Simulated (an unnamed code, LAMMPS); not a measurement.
# Settings and their price: amorphous Cd12Hg24S36 (72 atoms)

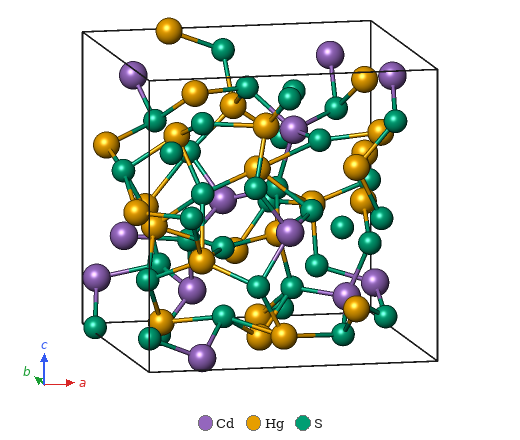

The cell (cadmium purple, mercury orange, sulfur teal). Bonds to atoms that aren't drawn are left out. Some periodic images of atoms are drawn too.

Density of this cell: 6.45 g/cm³. The cell holds 72 atoms: 12 Cd, 24 Hg and 36 S. Cell: a = 12.348 Å, b = 12.348 Å, c = 12.348 Å, α = 90.0°, β = 90.0°, γ = 90.0°. 72 atoms (12 Cd, 24 Hg, 36 S) placed at random at 6.45 g/cm³, melted at 2500 K for 10 ps at fixed volume with the Stillinger-Weber II-VI potential (Zhou et al., Phys. Rev. B 88, 085309 (2013)). Quenched from 2500 K to 100 K at 300 K/ps and fixed volume, held 5 ps, then minimised at fixed cell.

Geometry: as in the input.

Reference run: Kohn-Sham DFT, PBE, PAW (set soft_2, large core), plane waves (unnamed code), cutoff 420 eV, Γ point, gaussian smearing of 0.05 eV.

| Item | Value |
| --- | --- |
| r.m.s. force component | 0.3758 eV/Å |
| pressure | -0.5663 GPa |
| spacing of highest filled and lowest empty level | 0.0581 eV |
| SCF cycles | 16 |
| time | 46 s on 4 threads of Arm Neoverse V2, shared host |

Variants, in no order:
A. functional BLYP
B. cutoff 300 eV
C. support functions low
D. dispersion D3(BJ)
E. scf.occupations.method = "cold" and scf.occupations.width = 0.2

**Question.** Rank the variants by how far their forces lie from the reference's, least first.

C, B, D, E, A.

```csv
variant,"Δ force, r.m.s. (meV/Å)",share of r.m.s. force (%)
C. support functions low,1.02,0.273
B. cutoff 300 eV,3.93,1.05
D. dispersion D3(BJ),8.62,2.30
E. scf.occupations.method = "cold" and scf.occupations.width = 0.2,27.7,7.38
A. functional BLYP,79.3,21.1
```

[Logs are printed without paths, hosts, clocks, repeated set-up lines and the standing remarks that a program may print on its own settings, such as how far it seeks lower states.]

[Hosts, paths, dates, database ids (printed as entryN), source tags and the programs' standing remarks are cut or masked in the printed files.]
